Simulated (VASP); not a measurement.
# Which magnetic order does Mn3Si take?, part 2 of 3

Is Mn3Si a ferromagnet or an antiferromagnet at this level? The start is a cell from a database of measured crystal structures.

VASP 6.6.1, plane waves and PAW; the level of theory is named at each step.

Still holding for the runs below: The magnetic state follows from one typed start and may not be the lowest.

So far. Step 2 (Magnetic order, 4 atoms, start order ferro): The largest moment at the end is 2.64 μB, and the moments of the cell sum to 1.03 μB.

**3. Magnetic order, 8 atoms, start order antiferro q=(0,1/2,1/2)**

This step: PBE, spin-polarised, from moments of both signs; plane waves and PAW (Mn_pv, Si) (VASP 6.6.1).

System of this step: Mn3Si. The structure is cubic, space group Fm-3m (No. 225). Conventional cell: a = 5.722 Å, b = 5.722 Å, c = 5.722 Å, α = 90.00°, β = 90.00°, γ = 90.00°. Nearest to Mn lie 8 Mn at 2.48 Å and 6 Si at 2.86 Å. Nearest to Mn lie 4 Si at 2.48 Å and 4 Mn at 2.48 Å. Nearest to Si lie 14 Mn at 2.48 to 2.86 Å. Farther neighbours are not listed.

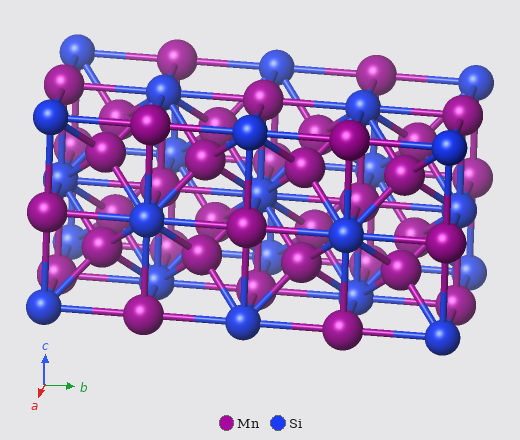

The cell of this step (manganese purple, silicon blue). 1×2×1 conventional cells are drawn. Some periodic images of atoms are drawn too.

The input, INCAR:

```
SYSTEM = Mn3Si
PREC = Accurate
ENCUT = 350
EDIFF = 1E-06
NELM = 150
ISMEAR = -1
SIGMA = 0.1
LREAL = .FALSE.
ALGO = Normal
GGA = PE
NBANDS = 62
ISPIN = 2
MAGMOM = 3.5 -3.5 3.5 -3.5 -3.5 3.5 0 0
LASPH = .TRUE.
LMAXMIX = 4
LORBIT = 11
LWAVE = .FALSE.
LCHARG = .TRUE.
KPAR = 4
AMIX = 0.2
BMIX = 1E-04
AMIX_MAG = 0.8
BMIX_MAG = 1E-04
```

The input, POSCAR:

```
Mn3Si
1.0
    0.0000000000      2.8610000000      2.8610000000
    5.7220000000      0.0000000000      5.7220000000
    5.7220000000      2.8610000000      2.8610000000
Mn Si
6 2
Direct
    0.5000000000      0.0000000000      0.5000000000
    0.5000000000      0.5000000000      0.5000000000
    0.2500000000      0.0000000000      0.2500000000
    0.2500000000      0.5000000000      0.2500000000
    0.7500000000      0.0000000000      0.7500000000
    0.7500000000      0.5000000000      0.7500000000
    0.0000000000      0.0000000000      0.0000000000
    0.0000000000      0.5000000000      0.0000000000
```

The input, KPOINTS:

```
Automatic mesh
0
Gamma
10 5 10
0 0 0
```

The projector-augmented-wave data sets are Mn_pv and Si (PBE family, release 64).

Started as:

```bash
> mpirun -np 4 vasp_std
```

The program printed:

```text
[banner, memory and clock lines left out]
running    4 mpi-ranks, on    1 nodes
 distrk:  each k-point on    1 cores,    4 groups
 distr:  one band on    1 cores,    1 groups

 POSCAR found type information on POSCAR MnSi
 POSCAR found :  2 types and       8 ions
 LDA part: xc-table for (Slater+PW92), standard interpolation
 POSCAR, INCAR and KPOINTS ok, starting setup
 FFT: planning ... GRIDC
 FFT: planning ... GRID_SOFT
 FFT: planning ... GRID
 WAVECAR not read
 entering main loop
       N       E                     dE             d eps       ncg     rms          rms(c)
DAV:   1     0.965097894021E+03    0.96510E+03   -0.36904E+04 16160   0.141E+03
DAV:   2     0.375331146745E+01   -0.96134E+03   -0.90975E+03 15630   0.463E+02
DAV:   3    -0.713078558145E+02   -0.75061E+02   -0.71249E+02 16478   0.147E+02
DAV:   4    -0.732846416281E+02   -0.19768E+01   -0.19614E+01 17206   0.240E+01
DAV:   5    -0.733200898419E+02   -0.35448E-01   -0.35439E-01 16738   0.344E+00    0.383E+01
DAV:   6    -0.672548650432E+02    0.60652E+01   -0.22353E+01 17214   0.320E+01    0.140E+01
DAV:   7    -0.675177640888E+02   -0.26290E+00   -0.36220E+00 17720   0.163E+01    0.113E+01
DAV:   8    -0.672507069811E+02    0.26706E+00   -0.12246E+00 17130   0.119E+01    0.752E+00
DAV:   9    -0.672232793767E+02    0.27428E-01   -0.39097E-01 17768   0.540E+00    0.473E+00
DAV:  10    -0.672830713156E+02   -0.59792E-01   -0.51148E-01 19338   0.397E+00    0.222E+00
DAV:  11    -0.673189493400E+02   -0.35878E-01   -0.10187E-01 19166   0.170E+00    0.147E+00
DAV:  12    -0.673382427163E+02   -0.19293E-01   -0.79800E-02 19276   0.170E+00    0.823E-01
DAV:  13    -0.673465146047E+02   -0.82719E-02   -0.21315E-02 19774   0.725E-01    0.595E-01
DAV:  14    -0.673513707273E+02   -0.48561E-02   -0.13649E-02 21008   0.658E-01    0.418E-01
DAV:  15    -0.673545481769E+02   -0.31774E-02   -0.13197E-02 20948   0.626E-01    0.319E-01
DAV:  16    -0.673573033232E+02   -0.27551E-02   -0.17547E-02 21096   0.757E-01    0.230E-01
DAV:  17    -0.673596469295E+02   -0.23436E-02   -0.29931E-02 20482   0.104E+00    0.143E-01
DAV:  18    -0.673604676951E+02   -0.82077E-03   -0.42481E-03 16658   0.298E-01    0.111E-01
DAV:  19    -0.673608568841E+02   -0.38919E-03   -0.22879E-03 23484   0.257E-01    0.949E-02
DAV:  20    -0.673611957963E+02   -0.33891E-03   -0.64741E-03 20590   0.487E-01    0.881E-02
DAV:  21    -0.673613658445E+02   -0.17005E-03   -0.97390E-04 18878   0.161E-01    0.603E-02
DAV:  22    -0.673614225221E+02   -0.56678E-04   -0.71816E-03 21646   0.558E-01    0.497E-02
DAV:  23    -0.673615198695E+02   -0.97347E-04   -0.42500E-04 17518   0.106E-01    0.170E-02
DAV:  24    -0.673615318466E+02   -0.11977E-04   -0.42738E-05 16344   0.504E-02    0.934E-03
DAV:  25    -0.673615339505E+02   -0.21039E-05   -0.54763E-05 18202   0.557E-02    0.480E-03
DAV:  26    -0.673615347200E+02   -0.76949E-06   -0.45212E-06 13666   0.125E-02
   1 F= -.67361535E+02 E0= -.67224822E+02  d E =-.273426E+00  mag=    -0.0000
```

Elapsed: 8.3 min, on 4 MPI ranks of Intel Xeon Platinum 8375C at 2.90GHz (Ice Lake), shared host; peak memory 1.9 GiB; 33 min of CPU time.

Parts of OUTCAR (step 3):

```text
  LATTYP: Found a simple tetragonal cell.
 ALAT       =     4.0460650019
 C/A-ratio  =     1.4142135624

 Subroutine GETGRP returns: Found 16 space group operations
 (whereof 16 operations were pure point group operations)

The static configuration has the point symmetry D_4h.

 Found     63 irreducible k-points:

   k-points           NKPTS =     63   k-points in BZ     NKDIM =     63   number of bands    NBANDS=     62

   dimension x,y,z NGX =    28 NGY =   50 NGZ =   48
   dimension x,y,z NGXF=    56 NGYF=  100 NGZF=   96

   ENCUT  =  350.0 eV  25.72 Ry    5.07 a.u.   6.17 12.34 10.69*2*pi/ulx,y,z

   NELECT =      86.0000    total number of electrons

 E-fermi :  10.1339

 spin component 1
 k-point     1 :       0.0000    0.0000    0.0000
  band No.  band energies     occupation
    ...
     36       8.6592      1.00000
     37       8.9968      0.99999
     38       9.7348      0.98185
     39       9.7744      0.97327
     40       9.7744      0.97327
     41      10.5584      0.01413
     42      10.5736      0.01217
     43      10.6206      0.00764
     44      10.6206      0.00764
     45      10.8965      0.00049
    ...

 k-point     2 :       0.1000    0.0000    0.0000
  band No.  band energies     occupation
    ...
     36       8.7109      1.00000
     37       9.1991      0.99991
     38       9.6339      0.99331
     39       9.6836      0.98905
     40       9.7587      0.97706
     41      10.4089      0.06008
     42      10.4163      0.05603
     43      10.4890      0.02789
     44      10.5021      0.02456
     45      10.8749      0.00060
    ...

 k-point     3 :       0.2000    0.0000    0.0000
  band No.  band energies     occupation
    ...
     37       9.3000      0.99976
     38       9.4378      0.99905
     39       9.6615      0.99120
     40       9.7675      0.97502
     41      10.0756      0.64169
     42      10.2082      0.32239
     43      10.2215      0.29406
     44      10.2245      0.28788
     45      10.8667      0.00066
     46      11.0753      0.00008
    ...

 k-point     4 :       0.3000    0.0000    0.0000
  band No.  band energies     occupation
    ...
     40       9.7444      0.98007
     41       9.8554      0.94189
     42       9.9054      0.90765
     43       9.9463      0.86719
     44      10.0267      0.74499
     45      10.8541      0.00074
     46      10.9218      0.00038
     47      11.1751      0.00003
     48      11.3295      0.00001
     49      11.5524      0.00000
    ...

  Total       -7.2367859     -7.2859409     -7.2859409      0.0000000      0.0000000     -0.0000000
  in kB     -123.7777948   -124.6185406   -124.6185406      0.0000000      0.0000000     -0.0000000
  external PRESSURE =    -124.3382920 kB  Pullay stress =       0.0000000 kB

  energy-cutoff  :      350.00
  volume of cell :       93.67
      direct lattice vectors                 reciprocal lattice vectors
     0.000000000  2.861000000  2.861000000    -0.174764069  0.174764069  0.174764069
     5.722000000  0.000000000  5.722000000     0.000000000 -0.174764069  0.174764069
     5.722000000  2.861000000  2.861000000     0.174764069  0.174764069 -0.174764069

 POSITION                                       TOTAL-FORCE (eV/Angst)
 -----------------------------------------------------------------------------------
      2.86100      2.86100      2.86100         0.000552      0.000000      0.000000
      5.72200      2.86100      5.72200         0.000552      0.000000      0.000000
      1.43050      1.43050      1.43050        -0.000561      0.000000      0.000000
      4.29150      1.43050      4.29150        -0.000561      0.000000      0.000000
      4.29150      4.29150      4.29150        -0.000561      0.000000      0.000000
      7.15250      4.29150      7.15250        -0.000561      0.000000     -0.000000
      0.00000      0.00000      0.00000         0.000569      0.000000      0.000000
      2.86100      0.00000      2.86100         0.000569      0.000000      0.000000
 -----------------------------------------------------------------------------------
    total drift:                                0.000014     -0.000001     -0.000001

  FREE ENERGIE OF THE ION-ELECTRON SYSTEM (eV)
  ---------------------------------------------------
  free  energy   TOTEN  =       -67.3615347200 eV

  energy  without entropy=      -67.0881086761  energy(sigma->0) =      -67.22482170

 total charge
# of ion       s       p       d       tot
------------------------------------------
    1        0.371   6.345   5.085  11.801
    2        0.371   6.345   5.085  11.801
    3        0.334   6.346   5.216  11.895
    4        0.334   6.346   5.216  11.895
    5        0.334   6.346   5.216  11.895
    6        0.334   6.346   5.216  11.895
    7        0.717   0.889   0.000   1.606
    8        0.717   0.889   0.000   1.606
--------------------------------------------------
tot          3.511  39.850  31.034  74.395

 magnetization (x)
# of ion       s       p       d       tot
------------------------------------------
    1        0.018   0.024   2.195   2.236
    2       -0.018  -0.024  -2.195  -2.236
    3        0.000   0.000   0.003   0.003
    4       -0.000  -0.000  -0.003  -0.003
    5       -0.000  -0.000  -0.003  -0.003
    6        0.000   0.000   0.003   0.003
    7       -0.005   0.007   0.000   0.001
    8        0.005  -0.007   0.000  -0.001
--------------------------------------------------
tot          0.000   0.000   0.000   0.000

[... 6 further parts left out ...]
```

Numbers from this step:

```yaml
electronic_cycles: 26
electrons: 86
free_energy_toten: -67.3615 eV
energy_at_zero_smearing: -67.2248 eV
fermi_energy: 10.13 eV
```

Spin moment in the PAW sphere by atom:

| atom | spin moment in the PAW sphere (μB) |
| --- | --- |
| Mn1 | 2.24 |
| Mn2 | -2.24 |
| Mn3 | 0.00 |
| Mn4 | 0.00 |
| Mn5 | 0.00 |
| Mn6 | 0.00 |
| Si7 | 0.00 |
| Si8 | 0.00 |

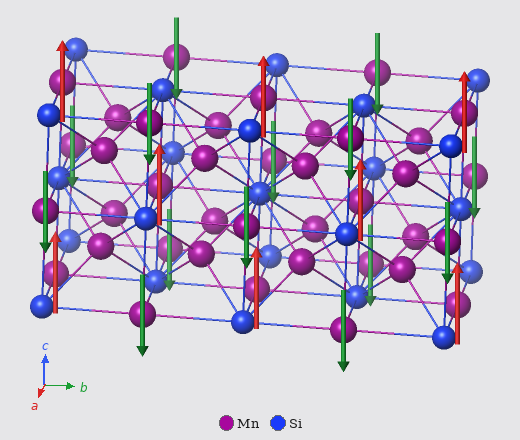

Spin moment in the PAW sphere as arrows, the longest 2.24 μB. Up and down stand for the sign. Arrows give size and sign along the axis of quantisation, drawn up and down the page. The two directions have two colours. 1×2×1 conventional cells are drawn. Some periodic images of atoms are drawn too.

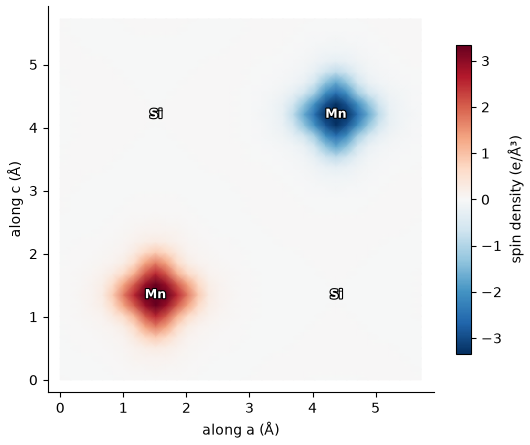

Spin density in the ac plane of the conventional cell at fractional y = 0.000, with atoms of Mn and Si within 0.2 Å of it. The map starts off the cell's origin, so that atoms lie inside it.

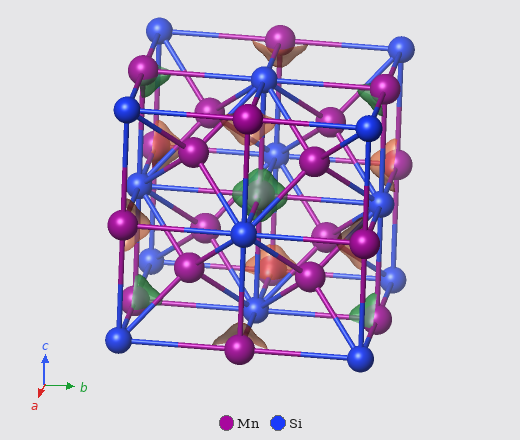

Surfaces of spin density = ±0.9 e/Å³, which hold about 50 % of the integral of its size. The two colours are the two signs.

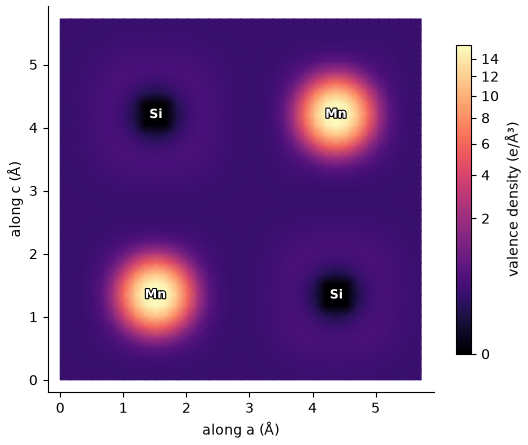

Valence density in the ac plane of the conventional cell at fractional y = 0.000, with atoms of Mn and Si within 0.2 Å of it. It is the smooth field of the valence electrons, not physical close to the nuclei. The map starts off the cell's origin, so that atoms lie inside it. The colour scale is stretched toward low values.

The largest moment at the end is 2.24 μB, and the moments of the cell sum to 0.00 μB.

**4. Magnetic order, 8 atoms, start order antiferro q=(0,0,1/2)**

Edit INCAR of step 3 so:

```diff
@@ -12,3 +12,3 @@
 ISPIN = 2
-MAGMOM = 3.5 -3.5 3.5 -3.5 -3.5 3.5 0 0
+MAGMOM = 3.5 -3.5 3.5 -3.5 3.5 -3.5 0 0
 LASPH = .TRUE.
@@ -17,3 +17,3 @@
 LWAVE = .FALSE.
-LCHARG = .TRUE.
+LCHARG = .FALSE.
 KPAR = 4
```

The input, POSCAR:

```
Mn3Si
1.0
    0.0000000000      2.8610000000      2.8610000000
    2.8610000000      0.0000000000      2.8610000000
    5.7220000000      5.7220000000      0.0000000000
Mn Si
6 2
Direct
    0.5000000000      0.5000000000      0.2500000000
    0.5000000000      0.5000000000      0.7500000000
    0.2500000000      0.2500000000      0.1250000000
    0.2500000000      0.2500000000      0.6250000000
    0.7500000000      0.7500000000      0.3750000000
    0.7500000000      0.7500000000      0.8750000000
    0.0000000000      0.0000000000      0.0000000000
    0.0000000000      0.0000000000      0.5000000000
```

The input, KPOINTS:

```
Automatic mesh
0
Gamma
10 10 5
0 0 0
```

Started as:

```bash
> mpirun -np 4 vasp_std
```

The program printed:

```text
[banner, memory and clock lines left out]
running    4 mpi-ranks, on    1 nodes
[...]
LDA part: xc-table for (Slater+PW92), standard interpolation
|                                                                             |
|           W    W    AA    RRRRR   N    N  II  N    N   GGGG   !!!           |
|           W    W   A  A   R    R  NN   N  II  NN   N  G    G  !!!           |
|           W    W  A    A  R    R  N N  N  II  N N  N  G       !!!           |
|           W WW W  AAAAAA  RRRRR   N  N N  II  N  N N  G  GGG   !            |
|           WW  WW  A    A  R   R   N   NN  II  N   NN  G    G                |
|           W    W  A    A  R    R  N    N  II  N    N   GGGG   !!!           |
|                                                                             |
|     Your reciprocal lattice and k-lattice belong to different lattice       |
|     classes:                                                                |
|                                                                             |
|        The reciprocal lattice is rhombohedral (trigonal),                   |
|        whereas your k-lattice is body-centered cubic.                       |
|                                                                             |
|     Results are often still useful ...                                      |
|                                                                             |

 POSCAR, INCAR and KPOINTS ok, starting setup
[...]
entering main loop
       N       E                     dE             d eps       ncg     rms          rms(c)
DAV:   1     0.967381952809E+03    0.96738E+03   -0.36924E+04 14808   0.141E+03
DAV:   2     0.494134528056E+01   -0.96244E+03   -0.91129E+03 14384   0.464E+02
DAV:   3    -0.704890190838E+02   -0.75430E+02   -0.71564E+02 15162   0.147E+02
DAV:   4    -0.725177794732E+02   -0.20288E+01   -0.20117E+01 16136   0.243E+01
[...]
DAV:  25    -0.674190275223E+02   -0.10549E-04   -0.37441E-05 14222   0.468E-02    0.840E-03
DAV:  26    -0.674190287830E+02   -0.12606E-05   -0.31487E-06 10242   0.119E-02    0.363E-03
DAV:  27    -0.674190290840E+02   -0.30103E-06   -0.93419E-07  8482   0.411E-03
   1 F= -.67419029E+02 E0= -.67297494E+02  d E =-.243071E+00  mag=     0.0000
```

Run time: 3.6 min. Hardware: 4 MPI ranks; peak memory 1.6 GiB.

OUTCAR, selected parts (step 4):

```text
  Total       -6.6424748     -6.6424748     -6.6424748     -0.0340144      0.0340144      0.0340144
  in kB     -113.6127137   -113.6127137   -113.6127137     -0.5817809      0.5817809      0.5817809
  external PRESSURE =    -113.6127137 kB  Pullay stress =       0.0000000 kB

 POSITION                                       TOTAL-FORCE (eV/Angst)
 -----------------------------------------------------------------------------------
      2.86100      2.86100      2.86100        -0.000000     -0.000000     -0.000000
      5.72200      5.72200      2.86100        -0.000000     -0.000000     -0.000000
      1.43050      1.43050      1.43050         0.057754      0.057754     -0.057754
      4.29150      4.29150      1.43050         0.057754      0.057754     -0.057754
      4.29150      4.29150      4.29150        -0.057754     -0.057754      0.057754
      7.15250      7.15250      4.29150        -0.057754     -0.057754      0.057754
      0.00000      0.00000      0.00000        -0.000000     -0.000000      0.000000
      2.86100      2.86100      0.00000        -0.000000     -0.000000     -0.000000
 -----------------------------------------------------------------------------------
    total drift:                                0.000000      0.000000      0.000000

  FREE ENERGIE OF THE ION-ELECTRON SYSTEM (eV)
  ---------------------------------------------------
  free  energy   TOTEN  =       -67.4190290840 eV

  energy  without entropy=      -67.1759585133  energy(sigma->0) =      -67.29749380

 magnetization (x)
# of ion       s       p       d       tot
------------------------------------------
    1        0.020   0.025   2.305   2.350
    2       -0.020  -0.025  -2.305  -2.350
    3       -0.006  -0.009  -0.548  -0.563
    4        0.006   0.009   0.548   0.563
    5       -0.006  -0.009  -0.548  -0.563
    6        0.006   0.009   0.548   0.563
    7        0.000   0.000   0.000   0.000
    8        0.000   0.000   0.000   0.000
--------------------------------------------------
tot          0.000   0.000   0.000   0.000

[... 3 further parts left out ...]
[key lines of the parts left out:]
E-fermi :  10.1890
```

The largest moment at the end is 2.35 μB, and the moments of the cell sum to 0.00 μB.

**5. Magnetic order, 8 atoms, start order antiferro q=(0,0,1/2) (run 2)**

Edit INCAR of step 4 so:

```diff
@@ -12,3 +12,3 @@
 ISPIN = 2
-MAGMOM = 3.5 -3.5 3.5 -3.5 3.5 -3.5 0 0
+MAGMOM = 3.5 -3.5 3.5 -3.5 -3.5 3.5 0 0
 LASPH = .TRUE.
```

POSCAR is that of step 4.

KPOINTS is that of step 4.

Started as:

```bash
> mpirun -np 4 vasp_std
```

The program printed:

```text
[banner, memory and clock lines left out]
running    4 mpi-ranks, on    1 nodes
[...]
LDA part: xc-table for (Slater+PW92), standard interpolation
 [... a notice as in an earlier step ...]

 POSCAR, INCAR and KPOINTS ok, starting setup
[...]
entering main loop
       N       E                     dE             d eps       ncg     rms          rms(c)
DAV:   1     0.965846834771E+03    0.96585E+03   -0.36942E+04 14840   0.141E+03
DAV:   2     0.416966008003E+01   -0.96168E+03   -0.91034E+03 14390   0.464E+02
DAV:   3    -0.711940831968E+02   -0.75364E+02   -0.71479E+02 15114   0.147E+02
DAV:   4    -0.732136854223E+02   -0.20196E+01   -0.20025E+01 16176   0.242E+01
[...]
DAV:  26    -0.674190274192E+02   -0.66651E-06   -0.15845E-05 16726   0.266E-02    0.681E-03
DAV:  27    -0.674190289452E+02   -0.15260E-05   -0.16461E-05 15380   0.371E-02    0.325E-03
DAV:  28    -0.674190291809E+02   -0.23568E-06   -0.28431E-06 10234   0.113E-02
   1 F= -.67419029E+02 E0= -.67297527E+02  d E =-.243005E+00  mag=    -0.0000
```

Run time: 3.8 min. Hardware: 4 MPI ranks; peak memory 1.6 GiB.

From OUTCAR (step 5):

```text
  Total       -6.6330512     -6.6330512     -6.6330512     -0.0341128      0.0341128      0.0341128
  in kB     -113.4515324   -113.4515324   -113.4515324     -0.5834650      0.5834650      0.5834650
  external PRESSURE =    -113.4515324 kB  Pullay stress =       0.0000000 kB

 POSITION                                       TOTAL-FORCE (eV/Angst)
 -----------------------------------------------------------------------------------
      2.86100      2.86100      2.86100         0.000016      0.000016     -0.000016
      5.72200      5.72200      2.86100         0.000016      0.000016     -0.000016
      1.43050      1.43050      1.43050         0.057920      0.057920     -0.057920
      4.29150      4.29150      1.43050         0.057920      0.057920     -0.057920
      4.29150      4.29150      4.29150        -0.058023     -0.058023      0.058023
      7.15250      7.15250      4.29150        -0.058023     -0.058023      0.058023
      0.00000      0.00000      0.00000         0.000087      0.000087     -0.000087
      2.86100      2.86100      0.00000         0.000087      0.000087     -0.000087
 -----------------------------------------------------------------------------------
    total drift:                                0.000008      0.000008     -0.000008

  FREE ENERGIE OF THE ION-ELECTRON SYSTEM (eV)
  ---------------------------------------------------
  free  energy   TOTEN  =       -67.4190291809 eV

  energy  without entropy=      -67.1760243636  energy(sigma->0) =      -67.29752677

 magnetization (x)
# of ion       s       p       d       tot
------------------------------------------
    1        0.020   0.025   2.305   2.350
    2       -0.020  -0.025  -2.305  -2.350
    3       -0.006  -0.009  -0.548  -0.563
    4        0.006   0.009   0.548   0.563
    5       -0.006  -0.009  -0.550  -0.565
    6        0.006   0.009   0.550   0.565
    7       -0.000  -0.000   0.000  -0.000
    8        0.000   0.000   0.000   0.000
--------------------------------------------------
tot          0.000   0.000   0.000   0.000

[... 2 parts as in an earlier step ...]

[... 1 further part left out ...]
[key lines of the parts left out:]
E-fermi :  10.1892
```

The largest moment at the end is 2.35 μB, and the moments of the cell sum to 0.00 μB.

(Continued in part 3 of 3.)

[Lines on the potential files, build, host, timing and source positions are cut from VASP's logs without a mark.]

[Logs are printed without paths, hosts, clocks, repeated set-up lines and the standing remarks that a program may print on its own settings, such as how far it seeks lower states.]

[Hosts, paths, dates, database ids (printed as entryN), source tags and the programs' standing remarks are cut or masked in the printed files.]

[Runs that stopped without an error message from VASP are left out.]

[In band tables of VASP the shares of atoms and orbitals are scaled to a sum of 1 inside the atoms' spheres.]
